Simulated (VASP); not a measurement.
# Electronic density of states of PbTe

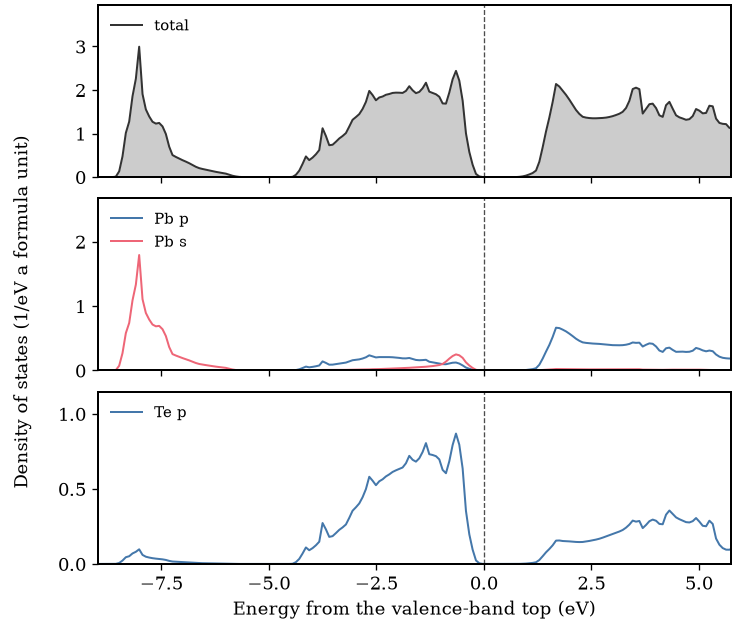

PbTe in the cubic space group Fm3̄m, a = 6.468 Å. Calculated in VASP with the PBE-D3(BJ) functional (8 × 8 × 8 k-points). The cell was relaxed with PBE-D3(BJ). Zero is the top of the valence band.

A gap of 0.74 eV parts the filled from the empty states on this mesh. From about −4.4 eV up to zero the filled states follow one another without a break and hold 6 electrons a formula unit. Below them, between −8.5 and −5.8 eV, lie states for 2 electrons: mostly Pb s (about 55 %). The run's other 12 electrons a formula unit lie deeper. Gaps from PBE tend to be too small. The curves by orbital and the shares of the total count only what lies inside spheres round the atoms; the rest lies between them. No spin–orbit coupling is included, which for Pb and Te changes the states noticeably.

Cost of the run (VASP, SCF and DOS, PBE+D3(BJ), TePb, 2 atoms, k-mesh 8×8×8, cutoff 400 eV): 12 s of wall time on 2 MPI ranks of Intel Xeon 6975P-C (Granite Rapids), shared host.
